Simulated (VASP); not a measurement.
# MnGa4: the relaxed cell at several levels, part 2 of 5

Aim: relax MnGa4 with several functionals and dispersion schemes, and compare the cells. The start is a computed cell from the Materials Project.

VASP 6.6.1, plane waves and PAW; the level of theory is named at each step.

So far. Step 2 (Magnetic order: ferromagnetic): The run ends ferromagnetic with a largest moment of 0.37 μB, and the mesh shows no gap.

## Step 3: Magnetic order: antiferromagnetic, q = (0, 0, 1/2)

This step: LDA, spin-polarised from an antiferromagnetic start; plane waves and PAW (Mn_pv, Ga_d) (VASP 6.6.1).

System of this step: MnGa4. It takes space group Im-3m (No. 229, cubic). Conventional cell: a = 5.544 Å, b = 5.544 Å, c = 5.544 Å, α = 90.00°, β = 90.00°, γ = 90.00°. Mn has 8 Ga at 2.40 Å nearest. Nearest to Ga lie 2 Mn at 2.40 Å. Nearest to Ga lie 2 Mn at 2.40 Å. Farther neighbours are not listed.

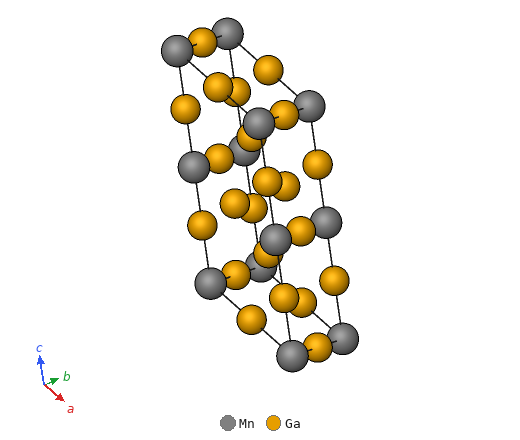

The cell of this step (manganese grey, gallium orange). Some periodic images of atoms are drawn too.

Next, a pattern with opposite moments, which needs a doubled cell; q is given in the reciprocal vectors of the primitive cell.

Contents of INCAR:

```
SYSTEM = MnGa4
PREC = Accurate
ENCUT = 400
EDIFF = 1E-06
NELM = 100
ISMEAR = -1
SIGMA = 0.05
LREAL = .FALSE.
ALGO = Normal
GGA = CA
NBANDS = 85
ISPIN = 2
MAGMOM = 4 -4 0 0 0 0 0 0 0 0
LASPH = .TRUE.
LMAXMIX = 4
LORBIT = 11
LWAVE = .FALSE.
LCHARG = .FALSE.
KPAR = 8
ISIF = 2
```

Contents of POSCAR:

```
MnGa4
1.0
   -2.7718643900      2.7718643900      2.7718643900
    2.7718643900     -2.7718643900      2.7718643900
    5.5437287800      5.5437287800     -5.5437287800
Mn Ga
2 8
Direct
    0.0000000000      0.0000000000      0.0000000000
    0.0000000000      0.0000000000      0.5000000000
    0.0000000000      0.0000000000      0.2500000000
    0.0000000000      0.0000000000      0.7500000000
    0.0000000000      0.5000000000      0.0000000000
    0.0000000000      0.5000000000      0.5000000000
    0.5000000000      0.0000000000      0.0000000000
    0.5000000000      0.0000000000      0.5000000000
    0.5000000000      0.5000000000      0.2500000000
    0.5000000000      0.5000000000      0.7500000000
```

Contents of KPOINTS:

```
Automatic mesh
0
Gamma
6 6 6
0 0 0
```

PAW data sets: Mn_pv and Ga_d (PBE family, release 64).

Launch:

```sh
mpirun -np 8 vasp_std
```

What it wrote:

```text
[banner, memory and clock lines left out]
running    8 mpi-ranks, on    1 nodes
 distrk:  each k-point on    1 cores,    8 groups
 distr:  one band on    1 cores,    1 groups

 POSCAR found type information on POSCAR MnGa
 POSCAR found :  2 types and      10 ions
 [... a notice as in an earlier step ...]

 [... a notice as in an earlier step ...]

 LDA part: xc-table for (Slater(with rela. corr.)+CA(PZ))
 , standard interpolation
 POSCAR, INCAR and KPOINTS ok, starting setup
 FFT: planning ... GRIDC
 FFT: planning ... GRID_SOFT
 FFT: planning ... GRID
 WAVECAR not read
 entering main loop
       N       E                     dE             d eps       ncg     rms          rms(c)
DAV:   1     0.130602165777E+04    0.13060E+04   -0.49683E+04 18936   0.248E+03
DAV:   2     0.196613859343E+03   -0.11094E+04   -0.10579E+04 17680   0.673E+02
DAV:   3    -0.356902111404E+02   -0.23230E+03   -0.21975E+03 19744   0.218E+02
DAV:   4    -0.521305356362E+02   -0.16440E+02   -0.16072E+02 20850   0.612E+01
DAV:   5    -0.526979642307E+02   -0.56743E+00   -0.56574E+00 22175   0.124E+01    0.274E+01
DAV:   6    -0.605746473229E+02   -0.78767E+01   -0.35223E+01 18808   0.310E+01    0.342E+01
DAV:   7    -0.524011086946E+02    0.81735E+01   -0.28656E+01 18720   0.338E+01    0.142E+01
DAV:   8    -0.513353167667E+02    0.10658E+01   -0.40478E+00 18789   0.939E+00    0.540E+00
DAV:   9    -0.513414896525E+02   -0.61729E-02   -0.41257E-01 20661   0.273E+00    0.234E+00
DAV:  10    -0.513390027151E+02    0.24869E-02   -0.27950E-01 19755   0.314E+00    0.132E+00
DAV:  11    -0.513395289397E+02   -0.52622E-03   -0.37037E-02 20372   0.180E+00    0.491E-01
DAV:  12    -0.513407608780E+02   -0.12319E-02   -0.85170E-03 22732   0.103E+00    0.250E-01
DAV:  13    -0.513412898948E+02   -0.52902E-03   -0.21926E-03 22011   0.576E-01    0.142E-01
DAV:  14    -0.513415140230E+02   -0.22413E-03   -0.12012E-03 22703   0.152E-01    0.947E-02
DAV:  15    -0.513416736783E+02   -0.15966E-03   -0.10524E-03 20288   0.976E-02    0.515E-02
DAV:  16    -0.513417345282E+02   -0.60850E-04   -0.89745E-04 20167   0.117E-01    0.183E-02
DAV:  17    -0.513417453187E+02   -0.10791E-04   -0.89805E-05 20038   0.551E-02    0.133E-02
DAV:  18    -0.513417470378E+02   -0.17191E-05   -0.10644E-05 15131   0.235E-02    0.713E-03
DAV:  19    -0.513417476013E+02   -0.56356E-06   -0.76207E-06 14452   0.916E-03
   1 F= -.51341748E+02 E0= -.51312419E+02  d E =-.586563E-01  mag=     0.0000
```

It took 3.5 min on 8 MPI ranks of AMD EPYC 7R43, shared host; peak memory 5.4 GiB; 25 min of CPU time.

From OUTCAR (step 3):

```text
  LATTYP: Found a base centered orthorhombic cell.
 ALAT       =     5.5437287800
 B/A-ratio  =     1.4142135624
 C/A-ratio  =     1.4142135624

 Subroutine GETGRP returns: Found  8 space group operations
 (whereof  8 operations were pure point group operations)

The static configuration has the point symmetry D_2h.

 Found     52 irreducible k-points:

   k-points           NKPTS =     52   k-points in BZ     NKDIM =     52   number of bands    NBANDS=     85

   dimension x,y,z NGX =    32 NGY =   32 NGZ =   64
   dimension x,y,z NGXF=    64 NGYF=   64 NGZF=  128

   ENCUT  =  400.0 eV  29.40 Ry    5.42 a.u.   7.83  7.83 15.66*2*pi/ulx,y,z

   NELECT =     130.0000    total number of electrons

 E-fermi :   6.0060

 spin component 1
 k-point     1 :       0.0000    0.0000    0.0000
  band No.  band energies     occupation
    ...
     63       4.8114      1.00000
     64       4.8136      1.00000
     65       4.8138      1.00000
     66       4.8198      1.00000
     67       4.8204      1.00000
     68       6.4707      0.00009
     69       6.4876      0.00007
     70       7.0468      0.00000
     71       7.3990      0.00000
     72       7.3998      0.00000
    ...

 k-point     2 :       0.1667    0.0000    0.0000
  band No.  band energies     occupation
    ...
     63       4.3991      1.00000
     64       4.4246      1.00000
     65       5.4142      0.99999
     66       5.5241      0.99993
     67       5.7141      0.99710
     68       6.3084      0.00236
     69       6.7258      0.00000
     70       7.0693      0.00000
     71       7.6467      0.00000
     72       7.8768      0.00000
    ...

 k-point     3 :       0.3333    0.0000    0.0000
  band No.  band energies     occupation
    ...
     60       4.0037      1.00000
     61       4.1314      1.00000
     62       4.1720      1.00000
     63       4.3568      1.00000
     64       4.4248      1.00000
     65       6.2695      0.00512
     66       6.2819      0.00400
     67       6.3081      0.00237
     68       6.3199      0.00188
     69       6.7258      0.00000
    ...

 k-point     4 :       0.5000    0.0000    0.0000
  band No.  band energies     occupation
    ...
     60       3.9569      1.00000
     61       4.2323      1.00000
     62       4.2323      1.00000
     63       4.3748      1.00000
     64       4.3753      1.00000
     65       6.4694      0.00009
     66       6.4695      0.00009
     67       6.4879      0.00007
     68       6.4881      0.00006
     69       7.0480      0.00000
    ...

  Total       -6.0923069     -6.0923069     -6.0497242      0.0219784      0.0000000      0.0000000
  in kB      -57.2910041    -57.2910041    -56.8905633      0.2066812      0.0000000      0.0000000
  external PRESSURE =     -57.1575238 kB  Pullay stress =       0.0000000 kB

  energy-cutoff  :      400.00
  volume of cell :      170.38
      direct lattice vectors                 reciprocal lattice vectors
    -2.771864390  2.771864390  2.771864390     0.000000000  0.180384005  0.180384005
     2.771864390 -2.771864390  2.771864390     0.180384005  0.000000000  0.180384005
     5.543728780  5.543728780 -5.543728780     0.090192003  0.090192003  0.000000000

 POSITION                                       TOTAL-FORCE (eV/Angst)
 -----------------------------------------------------------------------------------
      0.00000      0.00000      0.00000        -0.000000      0.000000     -0.000000
      2.77186      2.77186     -2.77186         0.000000     -0.000000      0.000000
      1.38593      1.38593     -1.38593        -0.000000      0.000000     -0.000000
      4.15780      4.15780     -4.15780        -0.000000      0.000000      0.000000
      1.38593     -1.38593      1.38593        -0.000000     -0.000000     -0.000000
      4.15780      1.38593     -1.38593        -0.000000     -0.000000      0.000000
     -1.38593      1.38593      1.38593        -0.000000     -0.000000      0.000000
      1.38593      4.15780     -1.38593         0.000000     -0.000000      0.000000
      1.38593      1.38593      1.38593         0.000000      0.000000      0.000000
      4.15780      4.15780     -1.38593         0.000000     -0.000000      0.000000
 -----------------------------------------------------------------------------------
    total drift:                                0.000000      0.000000      0.000000

  FREE ENERGIE OF THE ION-ELECTRON SYSTEM (eV)
  ---------------------------------------------------
  free  energy   TOTEN  =       -51.3417476013 eV

  energy  without entropy=      -51.2830912987  energy(sigma->0) =      -51.31241945

 total charge
# of ion       s       p       d       tot
------------------------------------------
    1        0.336   6.363   5.351  12.050
    2        0.336   6.363   5.351  12.050
    3        0.956   0.754   9.975  11.685
    4        0.956   0.754   9.975  11.685
    5        0.956   0.754   9.975  11.685
    6        0.956   0.754   9.975  11.685
    7        0.956   0.754   9.975  11.685
    8        0.956   0.754   9.975  11.685
    9        0.956   0.754   9.975  11.685
   10        0.956   0.754   9.975  11.685
--------------------------------------------------
tot          8.321  18.757  90.499 117.577

 magnetization (x)
# of ion       s       p       d       tot
------------------------------------------
    1        0.000   0.000   0.001   0.001
    2       -0.000  -0.000  -0.001  -0.001
    3        0.000   0.000   0.000   0.000
    4        0.000   0.000   0.000   0.000
    5       -0.000  -0.000  -0.000  -0.000
    6        0.000   0.000   0.000   0.000
    7       -0.000  -0.000  -0.000  -0.000
    8        0.000   0.000   0.000   0.000
    9        0.000   0.000   0.000   0.000
   10        0.000   0.000   0.000   0.000
--------------------------------------------------
tot          0.000   0.000   0.000   0.000

[... 6 further parts left out ...]
```

This step gave:

```
SCF cycles              : 19
electrons               : 130
bands                   : 85
irreducible k-points    : 52
symmetry operations     : 8
free energy (TOTEN)     : -51.3417 eV
energy at zero smearing : -51.3124 eV
Fermi energy            : 6.006 eV
pressure                : -5.716 GPa
```

Spin moment in the PAW sphere by atom:

```tsv
atom	spin moment in the PAW sphere (μB)
Mn1	0.0010
Mn2	-0.0010
Ga3	0.0000
Ga4	0.0000
Ga5	0.0000
Ga6	0.0000
Ga7	0.0000
Ga8	0.0000
Ga9	0.0000
Ga10	0.0000
```

The energy lies +3.3 meV an atom from the first pattern. The moments fall under 0.1 μB, and the mesh shows no gap.

## Step 4: Magnetic order: antiferromagnetic, q = (1/2, 1/2, 1/2)

Next, a pattern with opposite moments, which needs a doubled cell; q is given in the reciprocal vectors of the primitive cell.

INCAR is that of step 3.

Contents of POSCAR:

```
MnGa4
1.0
   -5.5437287800      5.5437287800      5.5437287800
    0.0000000000      0.0000000000      5.5437287800
    0.0000000000      5.5437287800      0.0000000000
Mn Ga
2 8
Direct
    0.0000000000      0.0000000000      0.0000000000
    0.5000000000      0.0000000000      0.0000000000
    0.7500000000      0.0000000000      0.5000000000
    0.2500000000      0.0000000000      0.5000000000
    0.7500000000      0.5000000000      0.0000000000
    0.2500000000      0.5000000000      0.0000000000
    0.2500000000      0.0000000000      0.0000000000
    0.7500000000      0.0000000000      0.0000000000
    0.7500000000      0.5000000000      0.5000000000
    0.2500000000      0.5000000000      0.5000000000
```

KPOINTS is that of step 3.

Launch:

```sh
mpirun -np 8 vasp_std
```

What it wrote:

```text
[... set-up lines as in an earlier step ...]
 entering main loop
       N       E                     dE             d eps       ncg     rms          rms(c)
DAV:   1     0.130226594978E+04    0.13023E+04   -0.49759E+04  7248   0.248E+03
DAV:   2     0.193714794953E+03   -0.11086E+04   -0.10577E+04  6800   0.670E+02
DAV:   3    -0.365277694818E+02   -0.23024E+03   -0.21767E+03  7603   0.217E+02
DAV:   4    -0.525065782468E+02   -0.15979E+02   -0.15645E+02  7926   0.606E+01
DAV:   5    -0.530773114869E+02   -0.57073E+00   -0.56894E+00  8624   0.123E+01    0.265E+01
DAV:   6    -0.594865772075E+02   -0.64093E+01   -0.29677E+01  7299   0.299E+01    0.327E+01
DAV:   7    -0.520046245682E+02    0.74820E+01   -0.27813E+01  7294   0.297E+01    0.109E+01
DAV:   8    -0.514214394044E+02    0.58319E+00   -0.25042E+00  7296   0.746E+00    0.436E+00
DAV:   9    -0.513906757064E+02    0.30764E-01   -0.30210E-01  8099   0.214E+00    0.157E+00
DAV:  10    -0.513603610958E+02    0.30315E-01   -0.12069E-01  7604   0.180E+00    0.931E-01
DAV:  11    -0.513617143060E+02   -0.13532E-02   -0.18434E-02  7598   0.839E-01    0.306E-01
DAV:  12    -0.513620126934E+02   -0.29839E-03   -0.18383E-03  8894   0.179E-01    0.127E-01
DAV:  13    -0.513620137263E+02   -0.10329E-05   -0.26825E-04  9074   0.647E-02    0.537E-02
DAV:  14    -0.513620319078E+02   -0.18182E-04   -0.12208E-04  6485   0.518E-02    0.426E-02
DAV:  15    -0.513620286525E+02    0.32553E-05   -0.16047E-05  5954   0.213E-02    0.909E-03
DAV:  16    -0.513620290388E+02   -0.38625E-06   -0.25983E-06  6154   0.540E-03
   1 F= -.51362029E+02 E0= -.51340914E+02  d E =-.422291E-01  mag=    -0.0000
```

Run time: 2 min. Hardware: 8 MPI ranks; peak memory 3.2 GiB.

From OUTCAR (step 4):

```text
  LATTYP: Found a simple cubic cell.
 ALAT       =     5.5437287800

The static configuration has the point symmetry O_h .

 Found     20 irreducible k-points:

   k-points           NKPTS =     20   k-points in BZ     NKDIM =     20   number of bands    NBANDS=     85

   dimension x,y,z NGX =    64 NGY =   36 NGZ =   36
   dimension x,y,z NGXF=   128 NGYF=   72 NGZF=   72

   ENCUT  =  400.0 eV  29.40 Ry    5.42 a.u.  15.66  9.04  9.04*2*pi/ulx,y,z

   NELECT =     130.0000    total number of electrons

 E-fermi :   6.0346

 spin component 1
 k-point     1 :       0.0000    0.0000    0.0000
  band No.  band energies     occupation
    ...
     63       4.7179      1.00000
     64       4.7179      1.00000
     65       4.8180      1.00000
     66       4.8180      1.00000
     67       4.8180      1.00000
     68       6.1170      0.16141
     69       6.1170      0.16141
     70       7.3939      0.00000
     71       7.3939      0.00000
     72       7.3939      0.00000
    ...

 k-point     2 :       0.1667    0.0000    0.0000
  band No.  band energies     occupation
    ...
     63       4.0689      1.00000
     64       4.7325      1.00000
     65       5.2203      1.00000
     66       5.2203      1.00000
     67       5.2944      1.00000
     68       6.1472      0.09524
     69       6.1719      0.06031
     70       7.3489      0.00000
     71       7.8137      0.00000
     72       7.8302      0.00000
    ...

 k-point     3 :       0.3333    0.0000    0.0000
  band No.  band energies     occupation
    ...
     63       3.9902      1.00000
     64       4.7440      1.00000
     65       5.5143      0.99997
     66       6.0214      0.56564
     67       6.0214      0.56564
     68       6.2013      0.03446
     69       6.4646      0.00018
     70       7.2236      0.00000
     71       7.5517      0.00000
     72       7.9521      0.00000
    ...

 k-point     4 :       0.5000    0.0000    0.0000
  band No.  band energies     occupation
    ...
     61       3.9357      1.00000
     62       3.9357      1.00000
     63       4.2086      1.00000
     64       4.7136      1.00000
     65       5.5678      0.99991
     66       6.2246      0.02191
     67       6.8476      0.00000
     68       6.8476      0.00000
     69       7.0275      0.00000
     70       7.0275      0.00000
    ...

  Total       -5.7058755     -5.7058755     -5.7058755      0.0000000      0.0000000      0.0000000
  in kB      -53.6570694    -53.6570694    -53.6570694      0.0000000      0.0000000      0.0000000
  external PRESSURE =     -53.6570694 kB  Pullay stress =       0.0000000 kB

  energy-cutoff  :      400.00
  volume of cell :      170.38
      direct lattice vectors                 reciprocal lattice vectors
    -5.543728780  5.543728780  5.543728780    -0.180384005  0.000000000  0.000000000
     0.000000000  0.000000000  5.543728780     0.180384005  0.000000000  0.180384005
     0.000000000  5.543728780  0.000000000     0.180384005  0.180384005  0.000000000

 POSITION                                       TOTAL-FORCE (eV/Angst)
 -----------------------------------------------------------------------------------
      0.00000      0.00000      0.00000         0.000000      0.000000     -0.000000
     -2.77186      2.77186      2.77186         0.000000      0.000000      0.000000
     -4.15780      6.92966      4.15780         0.000000     -0.000000      0.000000
     -1.38593      4.15780      1.38593        -0.000000     -0.000000     -0.000000
     -4.15780      4.15780      6.92966         0.000000      0.000000      0.000000
     -1.38593      1.38593      4.15780         0.000000     -0.000000      0.000000
     -1.38593      1.38593      1.38593        -0.000000      0.000000     -0.000000
     -4.15780      4.15780      4.15780        -0.000000      0.000000     -0.000000
     -4.15780      6.92966      6.92966         0.000000     -0.000000     -0.000000
     -1.38593      4.15780      4.15780        -0.000000      0.000000      0.000000
 -----------------------------------------------------------------------------------
    total drift:                               -0.000000      0.000000     -0.000000

  FREE ENERGIE OF THE ION-ELECTRON SYSTEM (eV)
  ---------------------------------------------------
  free  energy   TOTEN  =       -51.3620290388 eV

  energy  without entropy=      -51.3197998947  energy(sigma->0) =      -51.34091447

 total charge
# of ion       s       p       d       tot
------------------------------------------
    1        0.338   6.365   5.343  12.046
    2        0.338   6.365   5.343  12.046
    3        0.956   0.754   9.974  11.685
    4        0.956   0.754   9.974  11.685
    5        0.956   0.754   9.974  11.685
    6        0.956   0.754   9.974  11.685
    7        0.956   0.754   9.974  11.685
    8        0.956   0.754   9.974  11.685
    9        0.956   0.754   9.974  11.685
   10        0.956   0.754   9.974  11.685
--------------------------------------------------
tot          8.327  18.766  90.481 117.574

 magnetization (x)
# of ion       s       p       d       tot
------------------------------------------
    1        0.007   0.011   0.796   0.814
    2       -0.007  -0.011  -0.796  -0.814
    3        0.000   0.000   0.000   0.000
    4        0.000   0.000   0.000   0.000
    5        0.000   0.000   0.000   0.000
    6        0.000   0.000   0.000   0.000
    7        0.000   0.000   0.000   0.000
    8        0.000   0.000   0.000   0.000
    9        0.000   0.000   0.000   0.000
   10        0.000   0.000   0.000   0.000
--------------------------------------------------
tot          0.000   0.000   0.000   0.000

[... 1 part as in an earlier step ...]

[... 6 further parts left out ...]
```

At this level the cell is under a tension of 5.4 GPa, so at these settings it is away from equilibrium.

This step gave:

```
SCF cycles              : 16
irreducible k-points    : 20
symmetry operations     : 48
free energy (TOTEN)     : -51.3620 eV
energy at zero smearing : -51.3409 eV
Fermi energy            : 6.035 eV
pressure                : -5.366 GPa
```

Spin moment in the PAW sphere by atom:

```tsv
atom	spin moment in the PAW sphere (μB)
Mn1	0.814
Mn2	-0.814
Ga3	0.000
Ga4	0.000
Ga5	0.000
Ga6	0.000
Ga7	0.000
Ga8	0.000
Ga9	0.000
Ga10	0.000
```

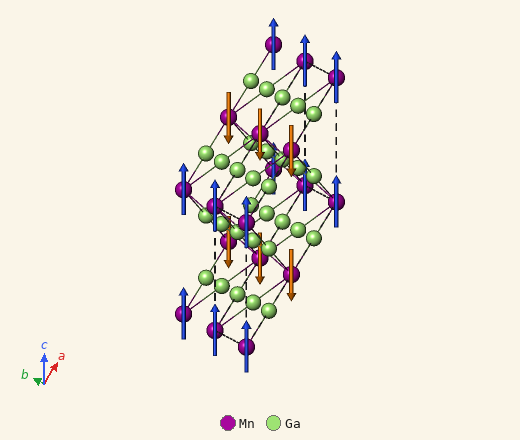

Spin moment in the PAW sphere as arrows, the longest 0.814 μB. Up and down stand for the sign. Arrows give size and sign along the axis of quantisation, drawn up and down the page. The two directions have two colours. 1×2×1 cells are drawn. Some periodic images of atoms are drawn too.

The energy lies +0.4 meV an atom from the first pattern. The run ends antiferromagnetic with a largest moment of 0.81 μB, and the mesh shows no gap.

## Step 5: The orders side by side

This step: collinear orders at LDA; plane waves and PAW (VASP 6.6.1).

Derived from the runs above.

Patterns, by row:

```tsv
start	atoms	energy less that of the first (meV/atom)	largest site moment (μB)	end state
ferromagnetic	5	0	0.37	ferromagnetic
antiferromagnetic, q = (0, 0, 1/2)	10	3.3	0	non-magnetic
antiferromagnetic, q = (1/2, 1/2, 1/2)	10	0.4	0.81	antiferromagnetic
```

The session goes on in the lowest magnetic state found: ferromagnetic. The next one lies 0.4 meV an atom higher. Differences this small don't decide the order on unrelaxed cells.

[end of part 2 of 5]

[Lines on the potential files, build, host, timing and source positions are cut from VASP's logs without a mark.]

[Logs are printed without paths, hosts, clocks, repeated set-up lines and the standing remarks that a program may print on its own settings, such as how far it seeks lower states.]

[Hosts, paths, dates, database ids (printed as entryN), source tags and the programs' standing remarks are cut or masked in the printed files.]

[A measured line is paired with the nearest computed mode of its activity, which favours agreement.]

[In band tables of VASP the shares of atoms and orbitals are scaled to a sum of 1 inside the atoms' spheres.]
